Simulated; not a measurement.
# Al2O3: deformation potentials from strained cells

Wanted: volume and shear deformation potentials of Al2O3, with elastic constants from the same runs. The cell was relaxed beforehand at this level; its volume lies 1.1 % over that of the starting entry.

Method: DFT PBEsol, scalar-relativistic, plane waves, PAW; PAW set soft_1.

### Step 1. The structure

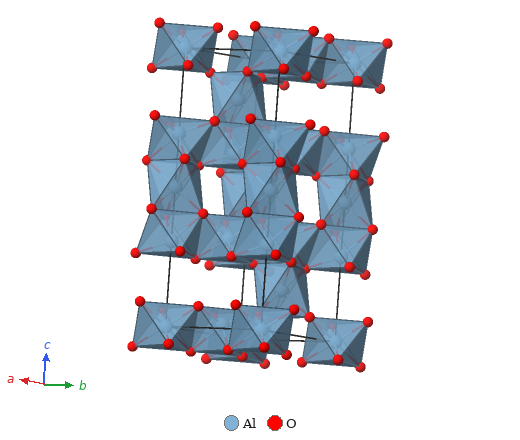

Start, viewed from a free direction; aluminium light blue, oxygen red. This picture shows the conventional cell, with its axes. Some periodic images of atoms are drawn too.

### Step 2. Tight relaxation

The runs that follow take small differences, which need a base closer to rest than an ordinary relaxation gives.

The input, input.yaml:

```yaml
crystal:
  lattice:
    - [2.4068207671, 1.3895786178, 4.4811969221]
    - [-2.4068207671, 1.3895786178, 4.4811969221]
    - [0.0, -2.7791572355, 4.4811969221]
  atoms:
    - { symbol: Al, position: [0.0, 0.0, 0.0] }
    - { symbol: Al, position: [0.5, 0.5, 0.5] }
    - { symbol: Al, position: [0.6932158034, 0.6932158034, 0.6932158034] }
    - { symbol: Al, position: [0.3067841966, 0.3067841966, 0.3067841966] }
    - { symbol: O, position: [0.3956810113, 0.108403733, 0.7208035715] }
    - { symbol: O, position: [0.891596267, 0.2791964285, 0.6043189887] }
    - { symbol: O, position: [0.2791964285, 0.6043189887, 0.891596267] }
    - { symbol: O, position: [0.7208035715, 0.3956810113, 0.108403733] }
    - { symbol: O, position: [0.108403733, 0.7208035715, 0.3956810113] }
    - { symbol: O, position: [0.6043189887, 0.891596267, 0.2791964285] }
kpoints:
  mp_grid: { grid: [6, 6, 6] }
hamiltonian:
  xc: pbesol
  pseudopotentials: { kind: paw, paw: { folder: soft_1 }, xc_functional: pbe }
scf:
  occupations: { method: fixed }
output:
  forces: true
  stress: true
  eigenvalues: true
basis:
  ecutwfc: 600.0
relax:
  adjacent_minimum: "off"
  f_tol: 0.001
  max_steps: 60
  cell: { stress_tol: 0.01 }
```

Command:

```bash
$ dft run input.yaml --threads 8 --pin off --max-ram 16384MiB --backend cpu --events-out ev --progress --plain --runs-dir out
```

Numbers of over 12 decimals in the logs are rounded to 6 here.

Output:

```text
Engine: dft, aarch64-unknown-linux-gnu
Pseudopotentials: kind: paw
Pseudopotential: Al, paw, valence charge 3, recommended cutoff 420 eV (normal), soft_1/Al.paw
Pseudopotential: O, paw, valence charge 6, recommended cutoff 420 eV (normal), soft_1/O.paw
Functional definition: PBEsol
  exchange = pbesol_x
  correlation = pbesol_c
Crystal: 10 atoms, lattice volume = 89.923 Å³
[...]
- { symbol: Al, position: [0.693215, 0.693215, 0.693215] }
    - { symbol: Al, position: [0.306785, 0.306785, 0.306785] }
    - { symbol: O, position: [0.395679, 0.108405, 0.720795] }
    - { symbol: O, position: [0.891595, 0.279205, 0.604321] }
    - { symbol: O, position: [0.279205, 0.604321, 0.891595] }
    - { symbol: O, position: [0.720795, 0.395679, 0.108405] }
    - { symbol: O, position: [0.108405, 0.720795, 0.395679] }
    - { symbol: O, position: [0.604321, 0.891595, 0.279205] }
[key lines of the parts left out:]
SCF converged after 5 iterations
Free energy (F): -5478.195666 eV
Fermi energy:    6.705682 eV
P = ⅓ Tr σ = 0.0015 GPa (0.015 kbar)
```

Run time: 5 s. Hardware: 8 threads of Arm Neoverse V1, shared host; peak memory 0.68 GiB; 37 s of CPU time.

Little changed from the start: no atom moved by 0.005 Å and no cell edge by 0.1 %.

This step gave:

```yaml
free_energy: -5478.1957 eV
pressure: 0.001542 GPa
energy_per_atom: -547.8196 eV
volume_per_atom: 8.993 Å³/atom
vbm_k: 0.1667, 0.1667, 0.1667
cbm_k: 0, 0, 0
gap_on_the_ground_state_mesh: 5.833 eV
direct_gap_on_the_ground_state_mesh: 5.849 eV
```

### Step 3. Curvature at the band edges

The curvature is taken from levels at small steps around each extremum, in 13 directions and at two step lengths.

The input, input.yaml:

```yaml
crystal:
  lattice:
    - [2.4068044149, 1.3895691769, 4.4813693191]
    - [-2.4068044149, 1.3895691769, 4.4813693191]
    - [0.0, -2.7791383537, 4.4813693191]
  atoms:
    - { symbol: Al, position: [0.0, 0.0, 0.0] }
    - { symbol: Al, position: [0.5, 0.5, 0.5] }
    - { symbol: Al, position: [0.6932147288, 0.6932147288, 0.6932147288] }
    - { symbol: Al, position: [0.3067852712, 0.3067852712, 0.3067852712] }
    - { symbol: O, position: [0.3956792142, 0.1084046928, 0.7207951979] }
    - { symbol: O, position: [0.8915953072, 0.2792048021, 0.6043207858] }
    - { symbol: O, position: [0.2792048021, 0.6043207858, 0.8915953072] }
    - { symbol: O, position: [0.7207951979, 0.3956792142, 0.1084046928] }
    - { symbol: O, position: [0.1084046928, 0.7207951979, 0.3956792142] }
    - { symbol: O, position: [0.6043207858, 0.8915953072, 0.2792048021] }
kpoints:
  mp_grid: { grid: [6, 6, 6] }
hamiltonian:
  xc: pbesol
  pseudopotentials: { kind: paw, paw: { folder: soft_1 }, xc_functional: pbe }
scf:
  occupations: { method: gaussian, width: 0.01 }
  n_extra_bands: 16
output:
  eigenvalues: true
  eigenstates:
    kpoints:
      - [0.0, 0.0, 0.0]
      - [0.003064439, -0.003064439, 0.0]
      - [0.001769254, 0.001769254, -0.003538509]
      - [0.005705857, 0.005705857, 0.005705857]
      - [0.003417937, -0.000915833, -0.002502104]
      - [0.000915833, -0.003417937, 0.002502104]
      - [0.006201535, 0.001867765, 0.00403465]
      - [-0.001867765, -0.006201535, -0.00403465]
      [... 98 more points cut here ...]
basis:
  ecutwfc: 600.0
checkpoint:
  read: start.run
  write: ck
  compress: false
  write_wavefunctions: false
  write_every: 100000
```

Output:

```text
Warning: checkpoint.read: basis.xc_grid differs: saved 2, current 1 (points along each axis for each point of the dense box; where the key is left out runs that use forces, runs that use the stress, dielectric runs by a finite field, finite-displacement phonons, runs of phonons.displacement_patterns under a GGA or a meta-GGA, phonons by method: dfpt, dielectric runs by the response, runs on support functions, runs on [...]
[...]
--- Band table (eV; the first three rows and the last of 40) ---
  k-point 0: bands = [... 20 lower, 5.9492, 6.6532, 6.6900, 6.6900, 12.5389, 15.4939, 17.3890, 18.1819, ... 12 higher]
  k-point 1: bands = [... 20 lower, 5.8181, 6.3703, 6.6414, 6.6826, 13.1516, 15.9081, 16.8589, 17.6760, ... 12 higher]
  k-point 2: bands = [... 20 lower, 5.8385, 6.0828, 6.5275, 6.5740, 14.4244, 16.2098, 16.4101, 16.8315, ... 12 higher]
  k-point 39: bands = [... 20 lower, 5.9166, 5.9166, 6.6416, 6.6416, 14.7716, 14.8677, 17.0728, 18.0521, ... 12 higher]
[key lines of the parts left out:]
SCF converged after 2 iterations
Free energy (F): -5478.195697 eV
Fermi energy:    9.622316 eV
```

Elapsed: 4.7 s, on 8 threads; peak memory 0.68 GiB; 35 s of CPU time.

Numbers from this step:

| Property | Result |
| --- | --- |
| gap | 5.819 eV |
| least direct gap at the extrema | 5.849 eV |

Principal masses from central differences at 0.008 and 0.03 1/Å; none where several bands meet, where no mass tensor could be fitted or where the gap at the point is too small for a parabola. Band extrema:

```
      band             point     k1      k2      k3  valleys in the zone  degeneracy  E - E_VBM (eV)  direct gap there (eV)  m1 (m_e)  m2 (m_e)  m3 (m_e)  DOS mass of one valley (m_e)  conductivity mass (m_e)  non-parabolicity (1/eV)
conduction                 Γ      0       0       0                    1           1           5.819                  5.849     0.376     0.376      0.41                         0.387                    0.387                        -
   valence  (0.11,0.21,0.17)  0.109  0.2098  0.1687                    6           1               0                  6.406     0.887      3.23         6                          2.58                     1.87                        -
```

The refined gap is 5.819 eV, 14 meV under the value on the ground-state mesh, which misses an extremum.

### Step 4. Strained cell: uniform, +0.5 %

Uniform scaling of the cell gives the volume potentials and the stiffness against it.

The cell differs from the one that the last finished run ended in (a 5.273 → 5.300 Å, b 5.273 → 5.300 Å, c 5.273 → 5.300 Å).

The input, input.yaml:

```yaml
crystal:
  lattice:
    - [2.418838437, 1.3965170227, 4.5037761657]
    - [-2.418838437, 1.3965170227, 4.5037761657]
    - [0.0, -2.7930340454, 4.5037761657]
  atoms:
    - { symbol: Al, position: [0.0, 0.0, 0.0] }
    - { symbol: Al, position: [0.5, 0.5, 0.5] }
    - { symbol: Al, position: [0.6932147288, 0.6932147288, 0.6932147288] }
    - { symbol: Al, position: [0.3067852712, 0.3067852712, 0.3067852712] }
    - { symbol: O, position: [0.3956792142, 0.1084046928, 0.7207951979] }
    - { symbol: O, position: [0.8915953072, 0.2792048021, 0.6043207858] }
    - { symbol: O, position: [0.2792048021, 0.6043207858, 0.8915953072] }
    - { symbol: O, position: [0.7207951979, 0.3956792142, 0.1084046928] }
    - { symbol: O, position: [0.1084046928, 0.7207951979, 0.3956792142] }
    - { symbol: O, position: [0.6043207858, 0.8915953072, 0.2792048021] }
kpoints:
  mp_grid: { grid: [6, 6, 6] }
hamiltonian:
  xc: pbesol
  pseudopotentials: { kind: paw, paw: { folder: soft_1 }, xc_functional: pbe }
scf:
  occupations: { method: gaussian, width: 0.01 }
  n_extra_bands: 10
output:
  forces: true
  stress: true
  eigenvalues: true
  eigenstates:
    kpoints:
      - [0.0, 0.0, 0.0]
      - [-0.108999179, -0.209787895, -0.168737851]
      - [-0.168737851, -0.108999179, -0.209787895]
      - [-0.209787895, -0.168737851, -0.108999179]
  write_potential: true
  volumetric_format: npy
basis:
  ecutwfc: 600.0
relax:
  adjacent_minimum: "off"
  f_tol: 0.002
  max_steps: 30
```

Output:

```text
[...]
- { symbol: Al, position: [0.692967, 0.692967, 0.692967] }
    - { symbol: Al, position: [0.307033, 0.307033, 0.307033] }
    - { symbol: O, position: [0.395742, 0.108314, 0.719825] }
    - { symbol: O, position: [0.891686, 0.280175, 0.604258] }
    - { symbol: O, position: [0.280175, 0.604258, 0.891686] }
    - { symbol: O, position: [0.719825, 0.395742, 0.108314] }
    - { symbol: O, position: [0.108314, 0.719825, 0.395742] }
    - { symbol: O, position: [0.604258, 0.891686, 0.280175] }
[key lines of the parts left out:]
SCF converged after 2 iterations
Free energy (F): -5478.183219 eV
Fermi energy:    9.359615 eV
P = ⅓ Tr σ = -2.9082 GPa (-29.082 kbar)
```

Elapsed: 11 s, on 8 threads; peak memory 0.68 GiB.

The steps of the relaxation:

```
step  energy less that of the first step (eV)  largest force component (eV/Å)
   1                                   0.0000                          0.0937
   2                                  -0.0012                          0.0375
   3                                  -0.0015                          0.0328
   4                                  -0.0016                          0.0132
   5                                  -0.0016                          0.0090
   6                                  -0.0016                          0.0001
   7                                  -0.0016                          0.0001
```

The run keeps the 6 symmetry operations that it works with, so distortions that break them were not tested.

Final coordinates:

```cif
data_structure
_symmetry_space_group_name_H-M 'P 1'
_symmetry_Int_Tables_number 1
_cell_length_a 5.2995
_cell_length_b 5.2995
_cell_length_c 5.2995
_cell_angle_alpha 54.313
_cell_angle_beta 54.313
_cell_angle_gamma 54.313
_cell_volume 91.28
loop_
_atom_site_label
_atom_site_type_symbol
_atom_site_fract_x
_atom_site_fract_y
_atom_site_fract_z
_atom_site_occupancy
Al1 Al 0.00000 0.00000 0.00000 1
Al2 Al 0.50000 0.50000 0.50000 1
Al3 Al 0.69297 0.69297 0.69297 1
Al4 Al 0.30703 0.30703 0.30703 1
O5 O 0.39574 0.10831 0.71983 1
O6 O 0.89169 0.28017 0.60426 1
O7 O 0.28017 0.60426 0.89169 1
O8 O 0.71983 0.39574 0.10831 1
O9 O 0.10831 0.71983 0.39574 1
O10 O 0.60426 0.89169 0.28017 1
```

From the run's Fermi level; bands 1 to 24 are filled. Levels at the listed points:

```
     k1       k2       k3  band 22 (eV)  band 23 (eV)  band 24 (eV)  band 25 (eV)  band 26 (eV)  band 27 (eV)
      0        0        0        -2.893        -2.854        -2.854         2.837          5.85         7.686
 -0.109  -0.2098  -0.1687        -3.302        -2.936        -2.823         3.425         5.937          7.45
-0.1687   -0.109  -0.2098        -3.302        -2.936        -2.823         3.425         5.937          7.45
-0.2098  -0.1687   -0.109        -3.302        -2.936        -2.823         3.425         5.937          7.45
```

The pressure is -2.91 GPa.

First to last step the energy falls by 0.002 eV; the largest move, 0.005 Å, is that of O5 and 5 other atoms alike.

### Step 5. Strained cell: uniform, -0.5 %

The same strain reversed: the difference of the two runs gives the linear term.

The cell differs from the one that the last finished run ended in (a 5.300 → 5.247 Å, b 5.300 → 5.247 Å, c 5.300 → 5.247 Å).

Edit input.yaml of step 4 so:

```diff
@@ -2,5 +2,5 @@
   lattice:
-    - [2.418838437, 1.3965170227, 4.5037761657]
-    - [-2.418838437, 1.3965170227, 4.5037761657]
-    - [0.0, -2.7930340454, 4.5037761657]
+    - [2.3947703929, 1.382621331, 4.4589624725]
+    - [-2.3947703929, 1.382621331, 4.4589624725]
+    - [0.0, -2.7652426619, 4.4589624725]
   atoms:
```

Output:

```text
[...]
Crystal: 10 atoms, lattice volume = 88.583 Å³
Basis set: ecut = 600 eV, 2975 PW (Γ), exchange–correlation on 90×90×90 points (8 copies of the dense FFT grid, shifted against one another)
Bands: 34, of which v1, the nominal top of the filled ones, is band 24 counted from 1 (23 counted from 0)
Symmetry: 6 space group operations
[...]
- { symbol: Al, position: [0.693426, 0.693426, 0.693426] }
    - { symbol: Al, position: [0.306574, 0.306574, 0.306574] }
    - { symbol: O, position: [0.395614, 0.108485, 0.721760] }
    - { symbol: O, position: [0.891515, 0.278240, 0.604386] }
    - { symbol: O, position: [0.278240, 0.604386, 0.891515] }
    - { symbol: O, position: [0.721760, 0.395614, 0.108485] }
    - { symbol: O, position: [0.108485, 0.721760, 0.395614] }
    - { symbol: O, position: [0.604386, 0.891515, 0.278240] }
[key lines of the parts left out:]
SCF converged after 4 iterations
Free energy (F): -5478.182760 eV
Fermi energy:    9.889755 eV
P = ⅓ Tr σ = 3.1164 GPa (31.164 kbar)
```

The job ended after 9.5 s (8 threads; peak memory 0.67 GiB).

Relaxation path:

```
step  energy less that of the first step (eV)  largest force component (eV/Å)
   1                                   0.0000                          0.0967
   2                                  -0.0012                          0.0368
   3                                  -0.0015                          0.0309
   4                                  -0.0016                          0.0064
   5                                  -0.0016                          0.0064
   6                                  -0.0016                          0.0000
```

Forces are held to the 6 operations that the run works with; a distortion that breaks them can't arise in this run.

The relaxed structure:

```cif
data_structure
_symmetry_space_group_name_H-M 'P 1'
_symmetry_Int_Tables_number 1
_cell_length_a 5.2468
_cell_length_b 5.2468
_cell_length_c 5.2468
_cell_angle_alpha 54.313
_cell_angle_beta 54.313
_cell_angle_gamma 54.313
_cell_volume 88.58
loop_
_atom_site_label
_atom_site_type_symbol
_atom_site_fract_x
_atom_site_fract_y
_atom_site_fract_z
_atom_site_occupancy
Al1 Al 0.00000 0.00000 0.00000 1
Al2 Al 0.50000 0.50000 0.50000 1
Al3 Al 0.69343 0.69343 0.69343 1
Al4 Al 0.30657 0.30657 0.30657 1
O5 O 0.39561 0.10848 0.72176 1
O6 O 0.89152 0.27824 0.60439 1
O7 O 0.27824 0.60439 0.89152 1
O8 O 0.72176 0.39561 0.10848 1
O9 O 0.10848 0.72176 0.39561 1
O10 O 0.60439 0.89152 0.27824 1
```

From the run's Fermi level; bands 1 to 24 are filled. Levels at the listed points:

```
     k1       k2       k3  band 22 (eV)  band 23 (eV)  band 24 (eV)  band 25 (eV)  band 26 (eV)  band 27 (eV)
      0        0        0        -3.047        -3.012        -3.012         2.998         5.893         7.848
 -0.109  -0.2098  -0.1687        -3.475          -3.1        -2.984         3.582          5.99         7.588
-0.1687   -0.109  -0.2098        -3.475          -3.1        -2.984         3.582          5.99         7.588
-0.2098  -0.1687   -0.109        -3.475          -3.1        -2.984         3.582          5.99         7.588
```

The pressure is 3.12 GPa.

### Step 6. Strained cell: along x, +0.5 %

A stretch along x gives the potentials and stresses for that axis.

The cell differs from the one that the last finished run ended in (a 5.247 → 5.279 Å, b 5.247 → 5.279 Å, c 5.247 → 5.273 Å, γ 54.3 → 54.5°).

Edit input.yaml of step 5 so:

```diff
@@ -2,5 +2,5 @@
   lattice:
-    - [2.3947703929, 1.382621331, 4.4589624725]
-    - [-2.3947703929, 1.382621331, 4.4589624725]
-    - [0.0, -2.7652426619, 4.4589624725]
+    - [2.418838437, 1.3895691769, 4.4813693191]
+    - [-2.418838437, 1.3895691769, 4.4813693191]
+    - [0.0, -2.7791383537, 4.4813693191]
   atoms:
```

Output:

```text
[...]
Crystal: 10 atoms, lattice volume = 90.375 Å³
Basis set: ecut = 600 eV, 3011 PW (Γ), exchange–correlation on 90×90×90 points (8 copies of the dense FFT grid, shifted against one another)
Bands: 34, of which v1, the nominal top of the filled ones, is band 24 counted from 1 (23 counted from 0)
Symmetry: 2 space group operations
[...]
- { symbol: Al, position: [0.693114, 0.693572, 0.693199] }
    - { symbol: Al, position: [0.306886, 0.306428, 0.306801] }
    - { symbol: O, position: [0.395487, 0.108328, 0.720568] }
    - { symbol: O, position: [0.891401, 0.279480, 0.604257] }
    - { symbol: O, position: [0.279656, 0.604078, 0.891563] }
    - { symbol: O, position: [0.720344, 0.395922, 0.108437] }
    - { symbol: O, position: [0.108599, 0.720520, 0.395743] }
    - { symbol: O, position: [0.604513, 0.891672, 0.279432] }
[key lines of the parts left out:]
SCF converged after 5 iterations
Free energy (F): -5478.192490 eV
Fermi energy:    9.533736 eV
P = ⅓ Tr σ = -1.0787 GPa (-10.787 kbar)
```

It took 17 s on 8 threads; peak memory 0.88 GiB; 2.2 min of CPU time.

Hardly anything moved in the relaxation; the energy changed by under 0.2 meV an atom.

From the run's Fermi level; bands 1 to 24 are filled. Levels at the listed points:

```
     k1       k2       k3  band 22 (eV)  band 23 (eV)  band 24 (eV)  band 25 (eV)  band 26 (eV)  band 27 (eV)
      0        0        0        -2.935        -2.909        -2.899         2.884         5.848         7.741
 -0.109  -0.2098  -0.1687        -3.341        -3.001         -2.87         3.471         5.939         7.504
-0.1687   -0.109  -0.2098        -3.354        -2.978         -2.88         3.471         5.939         7.498
-0.2098  -0.1687   -0.109        -3.345        -2.987        -2.878         3.471         5.938         7.505
```

### Step 7. Strained cell: along x, -0.5 %

The same strain reversed: the difference of the two runs gives the linear term.

The cell differs from the one that the last finished run ended in (a 5.279 → 5.268 Å, b 5.279 → 5.268 Å, γ 54.5 → 54.1°).

Edit input.yaml of step 6 so:

```diff
@@ -2,4 +2,4 @@
   lattice:
-    - [2.418838437, 1.3895691769, 4.4813693191]
-    - [-2.418838437, 1.3895691769, 4.4813693191]
+    - [2.3947703929, 1.3895691769, 4.4813693191]
+    - [-2.3947703929, 1.3895691769, 4.4813693191]
     - [0.0, -2.7791383537, 4.4813693191]
```

Output:

```text
[...]
Crystal: 10 atoms, lattice volume = 89.476 Å³
Basis set: ecut = 600 eV, 2987 PW (Γ), exchange–correlation on 90×90×90 points (8 copies of the dense FFT grid, shifted against one another)
Bands: 34, of which v1, the nominal top of the filled ones, is band 24 counted from 1 (23 counted from 0)
Symmetry: 2 space group operations
[...]
- { symbol: Al, position: [0.693302, 0.692841, 0.693218] }
    - { symbol: Al, position: [0.306698, 0.307159, 0.306782] }
    - { symbol: O, position: [0.395846, 0.108495, 0.721018] }
    - { symbol: O, position: [0.891832, 0.278893, 0.604386] }
    - { symbol: O, position: [0.278795, 0.604519, 0.891630] }
    - { symbol: O, position: [0.721205, 0.395481, 0.108370] }
    - { symbol: O, position: [0.108168, 0.721107, 0.395614] }
    - { symbol: O, position: [0.604154, 0.891505, 0.278982] }
[key lines of the parts left out:]
SCF converged after 5 iterations
Free energy (F): -5478.192415 eV
Fermi energy:    9.718638 eV
P = ⅓ Tr σ = 1.1192 GPa (11.192 kbar)
```

Elapsed: 17 s, on 8 threads; peak memory 0.87 GiB; 2.2 min of CPU time.

Hardly anything moved in the relaxation; the energy changed by under 0.2 meV an atom.

From the run's Fermi level; bands 1 to 24 are filled. Levels at the listed points:

```
     k1       k2       k3  band 22 (eV)  band 23 (eV)  band 24 (eV)  band 25 (eV)  band 26 (eV)  band 27 (eV)
      0        0        0        -3.022         -2.97        -2.953         2.942         5.888         7.786
 -0.109  -0.2098  -0.1687        -3.441         -3.04        -2.943         3.528         5.981         7.527
-0.1687   -0.109  -0.2098        -3.429        -3.063        -2.932         3.528         5.981         7.533
-0.2098  -0.1687   -0.109        -3.438        -3.055        -2.933         3.528         5.982         7.526
```

[end of part 1 of 2]

[Launcher and loader lines and one remark on files are left out of these logs.]

[Logs are printed without paths, hosts, clocks, repeated set-up lines and the standing remarks that a program may print on its own settings, such as how far it seeks lower states.]

[Hosts, paths, dates, database ids (printed as entryN), source tags and the programs' standing remarks are cut or masked in the printed files.]
